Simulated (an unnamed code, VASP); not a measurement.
# Cross-check of CdSe between VASP and the unnamed code

Wanted: the spread between two codes on one cell, functional and k mesh.

Program: the unnamed code. Level of theory: plane waves, with VASP 6.6.1 beside it; single point at PBE. Results are calculated unless marked as measured.

**1. Set-up**

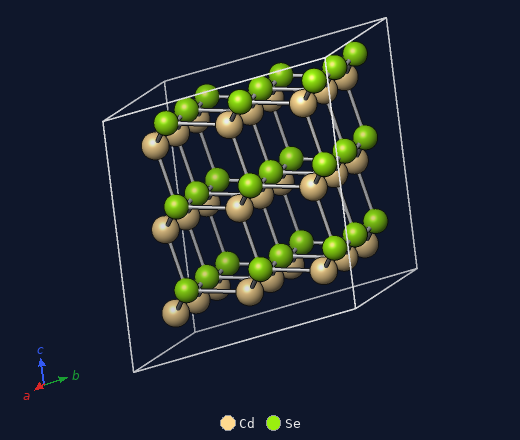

The starting structure, seen slightly off an axis (cadmium orange, selenium green).

The cell holds 54 atoms: 27 Cd and 27 Se. Its edges and angles: a = 13.026 Å, b = 13.026 Å, c = 13.026 Å, α = 60.0°, β = 60.0°, γ = 60.0°. It derives from CdSe, repeated 3×3×3. Nearest the centre at fractional (0.000, 0.000, 0.000): Cd1 at 0.00 Å, Se28 at 2.66 Å, Se46 at 2.66 Å, Se30 at 2.66 Å, Se34 at 2.66 Å, Cd20 at 4.34 Å, Cd4 at 4.34 Å, Cd2 at 4.34 Å.

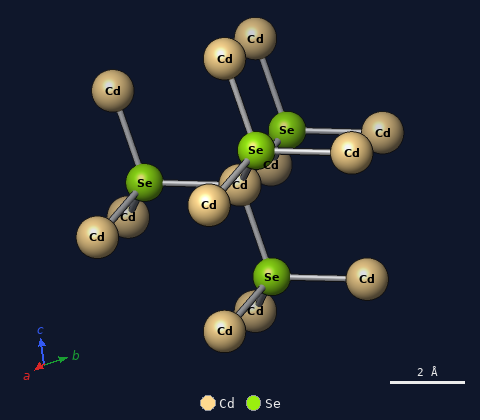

The atoms within 5 Å of the centre.

**2. VASP: single point, PBE**

With cell and atoms fixed, the geometry can't cause a difference; cores, projectors, grids and the points listed under the comparison can.

Lines of VASP's logs that name or quote its potential files are left out.

INCAR reads:

```
SYSTEM = CdSe
PREC = Accurate
ENCUT = 400
EDIFF = 1E-06
NELM = 100
ISMEAR = 0
SIGMA = 0.05
LREAL = Auto
ALGO = Normal
GGA = PE
LWAVE = .FALSE.
LCHARG = .FALSE.
NCORE = 8
ICORELEVEL = 1
```

POSCAR reads:

```
CdSe
1.0
    0.0000000000      9.2108135958      9.2108135958
    9.2108135958      0.0000000000      9.2108135958
    9.2108135958      9.2108135958      0.0000000000
Cd Cd Se
1 26 27
Direct
    0.0000000000      0.0000000000      0.0000000000
    0.0000000000      0.0000000000      0.3333333333
    0.0000000000      0.0000000000      0.6666666667
    0.0000000000      0.3333333333      0.0000000000
    0.0000000000      0.3333333333      0.3333333333
    0.0000000000      0.3333333333      0.6666666667
    0.0000000000      0.6666666667      0.0000000000
    0.0000000000      0.6666666667      0.3333333333
    0.0000000000      0.6666666667      0.6666666667
    0.3333333333      0.0000000000      0.0000000000
    0.3333333333      0.0000000000      0.3333333333
    0.3333333333      0.0000000000      0.6666666667
    0.3333333333      0.3333333333      0.0000000000
    0.3333333333      0.3333333333      0.3333333333
    0.3333333333      0.3333333333      0.6666666667
    0.3333333333      0.6666666667      0.0000000000
    0.3333333333      0.6666666667      0.3333333333
    0.3333333333      0.6666666667      0.6666666667
    0.6666666667      0.0000000000      0.0000000000
    0.6666666667      0.0000000000      0.3333333333
    0.6666666667      0.0000000000      0.6666666667
    0.6666666667      0.3333333333      0.0000000000
    0.6666666667      0.3333333333      0.3333333333
    0.6666666667      0.3333333333      0.6666666667
    0.6666666667      0.6666666667      0.0000000000
    0.6666666667      0.6666666667      0.3333333333
    0.6666666667      0.6666666667      0.6666666667
    0.0833333333      0.0833333333      0.0833333333
    0.0833333333      0.0833333333      0.4166666667
    0.0833333333      0.0833333333      0.7500000000
    0.0833333333      0.4166666667      0.0833333333
    0.0833333333      0.4166666667      0.4166666667
    0.0833333333      0.4166666667      0.7500000000
    0.0833333333      0.7500000000      0.0833333333
    0.0833333333      0.7500000000      0.4166666667
    0.0833333333      0.7500000000      0.7500000000
    0.4166666667      0.0833333333      0.0833333333
    0.4166666667      0.0833333333      0.4166666667
    0.4166666667      0.0833333333      0.7500000000
    0.4166666667      0.4166666667      0.0833333333
    0.4166666667      0.4166666667      0.4166666667
    0.4166666667      0.4166666667      0.7500000000
    0.4166666667      0.7500000000      0.0833333333
    0.4166666667      0.7500000000      0.4166666667
    0.4166666667      0.7500000000      0.7500000000
    0.7500000000      0.0833333333      0.0833333333
    0.7500000000      0.0833333333      0.4166666667
    0.7500000000      0.0833333333      0.7500000000
    0.7500000000      0.4166666667      0.0833333333
    0.7500000000      0.4166666667      0.4166666667
    0.7500000000      0.4166666667      0.7500000000
    0.7500000000      0.7500000000      0.0833333333
    0.7500000000      0.7500000000      0.4166666667
    0.7500000000      0.7500000000      0.7500000000
```

KPOINTS reads:

```
Automatic mesh
0
Gamma
2 2 2
0 0 0
```

The projector-augmented-wave data sets are Cd, Cd and Se (PBE family, release 64).

On the command line:

```
$ mpirun -np 8 vasp_std
```

Numbers of over 12 decimals in the logs are rounded to 6 here.

The program printed:

```text
[banner, memory and clock lines left out]
running    8 mpi-ranks, on    1 nodes
[...]
|                                                                             |
|           W    W    AA    RRRRR   N    N  II  N    N   GGGG   !!!           |
|           W    W   A  A   R    R  NN   N  II  NN   N  G    G  !!!           |
|           W    W  A    A  R    R  N N  N  II  N N  N  G       !!!           |
|           W WW W  AAAAAA  RRRRR   N  N N  II  N  N N  G  GGG   !            |
|           WW  WW  A    A  R   R   N   NN  II  N   NN  G    G                |
|           W    W  A    A  R    R  N    N  II  N    N   GGGG   !!!           |
|                                                                             |
|     For optimal performance we recommend to set                             |
|       NCORE = 2 up to number-of-cores-per-socket                            |
|     NCORE specifies how many cores store one orbital (NPAR=cpu/NCORE).      |
|     This setting can greatly improve the performance of VASP for DFT.       |
|     The default, NCORE=1 might be grossly inefficient on modern             |
|     multi-core architectures or massively parallel machines. Do your        |
|     Unfortunately you need to use the default for GW and RPA                |
|     calculations (for HF NCORE is supported but not extensively tested      |
|     yet).                                                                   |
|                                                                             |

 LDA part: xc-table for (Slater+PW92), standard interpolation
 POSCAR, INCAR and KPOINTS ok, starting setup
[...]
entering main loop
       N       E                     dE             d eps       ncg     rms          rms(c)
DAV:   1     0.308460389149E+04    0.30846E+04   -0.19887E+05  1754   0.123E+03
DAV:   2     0.664749254444E+02   -0.30181E+04   -0.29330E+04  1939   0.336E+02
DAV:   3    -0.154325957237E+03   -0.22080E+03   -0.21886E+03  1964   0.870E+01
DAV:   4    -0.158356356242E+03   -0.40304E+01   -0.40077E+01  1932   0.104E+01
[...]
DAV:  14    -0.148077998429E+03    0.11680E-05   -0.38194E-05  1924   0.103E-02    0.104E-02
DAV:  15    -0.148078002193E+03   -0.37642E-05   -0.37885E-06  1452   0.511E-03    0.222E-03
DAV:  16    -0.148078002148E+03    0.45329E-07   -0.11241E-06  1076   0.249E-03
   1 F= -.14807800E+03 E0= -.14807800E+03  d E =-.958917E-13
```

From OUTCAR (step 2):

```text
  Total       11.7492120     11.7492120     11.7492120      0.0000000     -0.0000000     -0.0000000
  in kB       12.0446823     12.0446823     12.0446823      0.0000000     -0.0000000     -0.0000000
  external PRESSURE =      12.0446823 kB  Pullay stress =       0.0000000 kB

 POSITION                                       TOTAL-FORCE (eV/Angst)
 -----------------------------------------------------------------------------------
      0.00000      0.00000      0.00000         0.000000      0.000000     -0.000000
      3.07027      3.07027      0.00000        -0.000001     -0.000001      0.000003
      6.14054      6.14054      0.00000         0.000001      0.000001      0.000003
      3.07027      0.00000      3.07027        -0.000001      0.000003     -0.000001
      6.14054      3.07027      3.07027        -0.000000      0.000000      0.000000
      9.21081      6.14054      3.07027        -0.000003      0.000001     -0.000001
      6.14054      0.00000      6.14054         0.000001      0.000003      0.000001
      9.21081      3.07027      6.14054        -0.000003     -0.000001      0.000001
     12.28108      6.14054      6.14054        -0.000001      0.000001      0.000001
      0.00000      3.07027      3.07027         0.000003     -0.000001     -0.000001
      3.07027      6.14054      3.07027         0.000000     -0.000000      0.000000
      6.14054      9.21081      3.07027         0.000001     -0.000003     -0.000001
      3.07027      3.07027      6.14054         0.000000      0.000000     -0.000000
      6.14054      6.14054      6.14054        -0.000000     -0.000000     -0.000000
[...]
-----------------------------------------------------------------------------------
    total drift:                               -0.000019     -0.000019     -0.000019

  FREE ENERGIE OF THE ION-ELECTRON SYSTEM (eV)
  ---------------------------------------------------
  free  energy   TOTEN  =      -148.0780021478 eV

  energy  without entropy=     -148.0780021478  energy(sigma->0) =     -148.07800215

[... 3 further parts left out ...]
[key lines of the parts left out:]
E-fermi :   0.9753
```

The run ends at a pressure of 1.20 GPa.

**3. The unnamed code: single point, PBE**

The unnamed code runs on its default PAW (the set named soft_2) files.

The same cell, functional, mesh and smearing now go to the unnamed code, which takes its cutoff from its data sets.

input.yaml reads:

```yaml
crystal:
  lattice:
    - [0.0, 9.2108135958, 9.2108135958]
    - [9.2108135958, 0.0, 9.2108135958]
    - [9.2108135958, 9.2108135958, 0.0]
  atoms:
    - { symbol: Cd, position: [0.0, 0.0, 0.0] }
    - { symbol: Cd, position: [0.0, 0.0, 0.3333333333] }
    - { symbol: Cd, position: [0.0, 0.0, 0.6666666667] }
    - { symbol: Cd, position: [0.0, 0.3333333333, 0.0] }
    - { symbol: Cd, position: [0.0, 0.3333333333, 0.3333333333] }
    - { symbol: Cd, position: [0.0, 0.3333333333, 0.6666666667] }
    - { symbol: Cd, position: [0.0, 0.6666666667, 0.0] }
    - { symbol: Cd, position: [0.0, 0.6666666667, 0.3333333333] }
    - { symbol: Cd, position: [0.0, 0.6666666667, 0.6666666667] }
    - { symbol: Cd, position: [0.3333333333, 0.0, 0.0] }
    - { symbol: Cd, position: [0.3333333333, 0.0, 0.3333333333] }
    - { symbol: Cd, position: [0.3333333333, 0.0, 0.6666666667] }
    - { symbol: Cd, position: [0.3333333333, 0.3333333333, 0.0] }
    - { symbol: Cd, position: [0.3333333333, 0.3333333333, 0.3333333333] }
    - { symbol: Cd, position: [0.3333333333, 0.3333333333, 0.6666666667] }
    - { symbol: Cd, position: [0.3333333333, 0.6666666667, 0.0] }
    - { symbol: Cd, position: [0.3333333333, 0.6666666667, 0.3333333333] }
    - { symbol: Cd, position: [0.3333333333, 0.6666666667, 0.6666666667] }
    - { symbol: Cd, position: [0.6666666667, 0.0, 0.0] }
    - { symbol: Cd, position: [0.6666666667, 0.0, 0.3333333333] }
    - { symbol: Cd, position: [0.6666666667, 0.0, 0.6666666667] }
    - { symbol: Cd, position: [0.6666666667, 0.3333333333, 0.0] }
    - { symbol: Cd, position: [0.6666666667, 0.3333333333, 0.3333333333] }
    - { symbol: Cd, position: [0.6666666667, 0.3333333333, 0.6666666667] }
    - { symbol: Cd, position: [0.6666666667, 0.6666666667, 0.0] }
    - { symbol: Cd, position: [0.6666666667, 0.6666666667, 0.3333333333] }
    - { symbol: Cd, position: [0.6666666667, 0.6666666667, 0.6666666667] }
    - { symbol: Se, position: [0.0833333333, 0.0833333333, 0.0833333333] }
    - { symbol: Se, position: [0.0833333333, 0.0833333333, 0.4166666667] }
    - { symbol: Se, position: [0.0833333333, 0.0833333333, 0.75] }
    - { symbol: Se, position: [0.0833333333, 0.4166666667, 0.0833333333] }
    - { symbol: Se, position: [0.0833333333, 0.4166666667, 0.4166666667] }
    - { symbol: Se, position: [0.0833333333, 0.4166666667, 0.75] }
    - { symbol: Se, position: [0.0833333333, 0.75, 0.0833333333] }
    - { symbol: Se, position: [0.0833333333, 0.75, 0.4166666667] }
    - { symbol: Se, position: [0.0833333333, 0.75, 0.75] }
    - { symbol: Se, position: [0.4166666667, 0.0833333333, 0.0833333333] }
    - { symbol: Se, position: [0.4166666667, 0.0833333333, 0.4166666667] }
    - { symbol: Se, position: [0.4166666667, 0.0833333333, 0.75] }
    - { symbol: Se, position: [0.4166666667, 0.4166666667, 0.0833333333] }
    - { symbol: Se, position: [0.4166666667, 0.4166666667, 0.4166666667] }
    - { symbol: Se, position: [0.4166666667, 0.4166666667, 0.75] }
    - { symbol: Se, position: [0.4166666667, 0.75, 0.0833333333] }
    - { symbol: Se, position: [0.4166666667, 0.75, 0.4166666667] }
    - { symbol: Se, position: [0.4166666667, 0.75, 0.75] }
    - { symbol: Se, position: [0.75, 0.0833333333, 0.0833333333] }
    - { symbol: Se, position: [0.75, 0.0833333333, 0.4166666667] }
    - { symbol: Se, position: [0.75, 0.0833333333, 0.75] }
    - { symbol: Se, position: [0.75, 0.4166666667, 0.0833333333] }
    - { symbol: Se, position: [0.75, 0.4166666667, 0.4166666667] }
    - { symbol: Se, position: [0.75, 0.4166666667, 0.75] }
    - { symbol: Se, position: [0.75, 0.75, 0.0833333333] }
    - { symbol: Se, position: [0.75, 0.75, 0.4166666667] }
    - { symbol: Se, position: [0.75, 0.75, 0.75] }
hamiltonian:
  xc: pbe
  pseudopotentials: { kind: paw }
kpoints:
  mp_grid: { grid: [2, 2, 2] }
scf:
  occupations: { method: gaussian, width: 0.05 }
  n_extra_bands: 17
output:
  forces: true
  stress: true
  eigenvalues: true
  write_density: true
  write_potential: true
  elf: true
  volumetric_format: npy
```

On the command line:

```
$ dft run input.yaml --threads 8 --pin off --max-ram 18432MiB --backend cpu --events-out ev --progress --plain --runs-dir out
```

The program printed:

```text
scf.n_extra_bands = 17 over 486 filled bands (N_el = 972.0): the run solves 503 bands
Engine: dft, aarch64-unknown-linux-gnu
Pseudopotentials: kind: paw
Pseudopotential: Cd, paw, valence charge 20, recommended cutoff 420 eV (normal), Cd.paw
Pseudopotential: Se, paw, valence charge 16, recommended cutoff 420 eV (normal), Se.paw
Functional definition: PBE
  parameter kappa = 0.804
  parameter beta = 0.066725
  exchange = pbe_x(kappa = kappa, mu = beta*pi^2/3)
  correlation = pbe_c(beta = beta)
Crystal: 54 atoms, lattice volume = 1562.874 Å³
Basis set: ecut = 420 eV, 30587 PW (Γ), exchange–correlation on 180×180×180 points (8 copies of the dense FFT grid, shifted against one another)
Bands: 503, of which v1, the nominal top of the filled ones, is band 486 counted from 1 (485 counted from 0)
Symmetry: 648 space group operations
Space group: F-43m (ITA 216), of the structure as read, at distance tolerance 1.2e-4 Å
k-points: 3 of 8
Non-local potential: Cd, projectors of the file, l = 0: 3, l = 1: 2, l = 2: 2, l = 3: 1
Non-local potential: Se, projectors of the file, l = 0: 2, l = 1: 2, l = 2: 3, l = 3: 1
PAW form: soft (Blöchl's): semilocal exchange-correlation on the pseudo side does not see the compensation charge
PAW one-centre angular grid: Cd, 590 points (default); XC on 64 Gauss nodes
PAW one-centre angular grid: Se, 590 points (default); XC on 64 Gauss nodes
Initial density: superposition of atomic densities (neutral atoms: chi_scale 0, normalization atom), corrected by the library's trained network
Initial wavefunctions: pseudopotential atomic-orbital guess
Functional: x = pbe(κ = 0.804, μ = 0.219515), c = pbe(β = 0.066725)
SCF iter   1: F=—  HF=-370569.210252 eV  |F-HF|=—  |Δ(HF+E_count)|=         —  Δρ=9.62e-4  dr2=3.10e-2  ethr=1.77e-3  ⟨swp⟩=5.0  Hψ=5192  notcnv=0  defer=8
preconditioner: auto → Resta (q_TF=auto, 2.521 Å⁻¹)  ε∞=6.0  [insulator: Δε(μ)=0.536 eV  Ē_g=9.298 eV  σ=0.050 eV  W_gap=1.00  n_scr=410 (ndim 8)  ℏωp=20.7 eV  f_vac=0.215  D(μ)=0.00/eV (n_scr^D=0)  ε∞_Penn≈6.0]
SCF iter   2: F=—  HF=-370569.221903 eV  |F-HF|=—  |Δ(HF+E_count)|=   1.17e-2  Δρ=4.91e-4  dr2=7.66e-3  ethr=3.19e-6  ⟨swp⟩=2.0  Hψ=2673  notcnv=0  defer=8
SCF iter   3: F=—  HF=-370569.222889 eV  |F-HF|=—  |Δ(HF+E_count)|=   9.86e-4  Δρ=1.96e-4  dr2=9.44e-4  ethr=7.88e-7  ⟨swp⟩=2.0  Hψ=2467  notcnv=0  defer=8
SCF iter   4: F=—  HF=-370569.223518 eV  |F-HF|=—  |Δ(HF+E_count)|=   6.28e-4  Δρ=1.02e-4  dr2=2.26e-4  ethr=9.72e-8  ⟨swp⟩=2.0  Hψ=2211  notcnv=0  defer=8
SCF iter   5: F=—  HF=-370569.223599 eV  |F-HF|=—  |Δ(HF+E_count)|=   8.13e-5  Δρ=3.31e-5  dr2=1.47e-5  ethr=2.33e-8  ⟨swp⟩=2.0  Hψ=2211  notcnv=0  defer=8
SCF iter   6: F=—  HF=-370569.225323 eV  |F-HF|=—  |Δ(HF+E_count)|=   1.72e-3  Δρ=1.29e-5  dr2=1.78e-6  ethr=1.52e-9  ⟨swp⟩=2.0  Hψ=2616  notcnv=0  defer=8
SCF iter   7: F=—  HF=-370569.225326 eV  |F-HF|=—  |Δ(HF+E_count)|=   2.60e-6  Δρ=6.15e-6  dr2=4.49e-7  ethr=1.84e-10  ⟨swp⟩=2.0  Hψ=2859  notcnv=0  defer=8
SCF iter   8: F=-370569.225326 eV  HF=-370569.225326 eV  |F-HF|=3.04e-8  |Δ(HF+E_count)|=   3.10e-7  Δρ=1.00e-6  dr2=1.41e-8  ethr=1.03e-11  ⟨swp⟩=9.0  Hψ=10027  notcnv=0
SCF 1 converged in 8 iterations: F = -370569.225326 eV  dr2 = 1.41e-8
  greatest PAW one-centre occupation: 1.000 electrons in one spin orbital (limit 2), on the Cd atom at site 26 (counted from 0), in its partial waves of l = 0
SCF converged after 8 iterations
Free energy (F): -370569.225326 eV
Harris-Foulkes:  -370569.225326 eV  (|F-HF|=3.04e-8)
Internal energy: -370569.225326 eV  (E = F + TS)
E sigma→0 (E₀):  -370569.225326 eV
Fermi energy:    7.350912 eV
--- Per-component energies (eV) ---
  E_band       = -24356.982130
  E_kinetic    = 16831.542633
  E_local      = -173930.392975  (includes V_loc(G=0)·N_el)
  E_nonlocal   = -15180.662251
  E_hartree    = 82615.345438
  E_xc         = -7582.878306
  E_vxc        = -8630.771340  (∫ρ·V_xc dr)
  E_paw        = -161858.431853  (= ΣΔE_a)
  E_vpaw       = -8677.377384  (= ΣTr[D̂ρ^β])
  E_aug_tail   = -0.016478  (compensation charges beyond the density's cutoff)
  E_ewald      = -111463.731535
  E_smearing   = -0.000000  (= −TS)
  E_closure    = -0.000000  (closes the sum)
  Σ components = -370569.225326   (vs F -370569.225326, Δ=0.00e0)
--- Forces (eV/Å), atoms counted from 1 ---
  atom   1  Cd     0.00000000    -0.00000000     0.00000000
  atom   2  Cd     0.00000000    -0.00000000     0.00000000
  atom   3  Cd     0.00000000    -0.00000000     0.00000000
  atom   4  Cd     0.00000000    -0.00000000     0.00000000
  atom   5  Cd     0.00000000    -0.00000000     0.00000000
  atom   6  Cd     0.00000000     0.00000000     0.00000000
  atom   7  Cd     0.00000000    -0.00000000     0.00000000
  atom   8  Cd     0.00000000    -0.00000000     0.00000000
  atom   9  Cd     0.00000000    -0.00000000     0.00000000
  atom  10  Cd     0.00000000    -0.00000000    -0.00000000
  atom  11  Cd     0.00000000    -0.00000000    -0.00000000
  atom  12  Cd     0.00000000    -0.00000000    -0.00000000
  atom  13  Cd     0.00000000    -0.00000000    -0.00000000
  atom  14  Cd     0.00000000    -0.00000000    -0.00000000
  atom  15  Cd     0.00000000    -0.00000000    -0.00000000
  atom  16  Cd     0.00000000    -0.00000000    -0.00000000
  atom  17  Cd     0.00000000    -0.00000000    -0.00000000
  atom  18  Cd     0.00000000    -0.00000000    -0.00000000
  atom  19  Cd     0.00000000    -0.00000000    -0.00000000
  atom  20  Cd     0.00000000    -0.00000000    -0.00000000
  atom  21  Cd     0.00000000    -0.00000000     0.00000000
  atom  22  Cd     0.00000000    -0.00000000     0.00000000
  atom  23  Cd     0.00000000    -0.00000000     0.00000000
  atom  24  Cd     0.00000000    -0.00000000     0.00000000
[...]
atom  47  Se    -0.00000000    -0.00000000     0.00000000
  atom  48  Se    -0.00000000     0.00000000     0.00000000
  atom  49  Se    -0.00000000    -0.00000000    -0.00000000
  atom  50  Se    -0.00000000    -0.00000000    -0.00000000
  atom  51  Se    -0.00000000     0.00000000    -0.00000000
  atom  52  Se    -0.00000000    -0.00000000    -0.00000000
  atom  53  Se    -0.00000000    -0.00000000    -0.00000000
  atom  54  Se    -0.00000000     0.00000000     0.00000000
  max |Σ_I F_I| component: 2.60e-16 eV/Å
--- Stress (GPa, compression-positive) ---
        1.295683       0.000000      -0.000000
       -0.000000       1.295683      -0.000000
       -0.000000      -0.000000       1.295683
  P = ⅓ Tr σ = 1.2957 GPa (12.957 kbar)
--- Band table (eV) ---
  k-point 0: bands = [... 482 lower, 6.5252, 7.0742, 7.0742, 7.0742, 7.6227, 9.4410, 9.4410, 9.4410, ... 13 higher]
  k-point 1: bands = [... 482 lower, 6.8763, 6.8763, 6.8763, 6.8763, 8.9264, 8.9264, 9.4330, 10.2613, ... 13 higher]
  k-point 2: bands = [... 482 lower, 6.7598, 6.7598, 6.7598, 6.7598, 9.4701, 9.4701, 9.9120, 9.9120, ... 13 higher]
```

Run time: 50 s. Hardware: 8 threads of Arm Neoverse V1, shared host; peak memory 9.3 GiB.

The run ends at a pressure of 1.30 GPa.

**4. Differences**

Known differences besides the PAW data sets themselves: the data sets hold 972 valence electrons in the unnamed code (default PAW (the set named soft_2) files) and 486 in VASP; the cutoff is 420 eV in the unnamed code and 400 eV in VASP (PREC = Accurate, projectors in real space); VASP leaves aspherical gradient terms in its spheres out (LASPH is not set), the unnamed code keeps them. Total energies have different zeros and are not compared.

Both answers:

| quantity | unnamed code | VASP | difference |
| --- | --- | --- | --- |
| pressure (GPa) | 1.30 | 1.20 | +0.09 |
| gap on the k mesh (eV) | 0.548 | 0.546 | +0.002 |

The unnamed code's pressure holds a Pulay correction of 0.03 GPa; VASP's holds none.

**5. Summary of results**

- difference in gap on the k mesh (single point, PBE): 0.0025 eV

What this shows: The difference in gap on the k mesh is 0.0025 eV (single point, PBE), within the 0.08 eV picked in this series as the mark of a large difference. How closely two codes agree says nothing of how well the functional describes the real material.

[Lines on the potential files, build, host, timing and source positions are cut from VASP's logs without a mark.]

[Logs are printed without paths, hosts, clocks, repeated set-up lines and the standing remarks that a program may print on its own settings, such as how far it seeks lower states.]

[Hosts, paths, dates, database ids (printed as entryN), source tags and the programs' standing remarks are cut or masked in the printed files.]
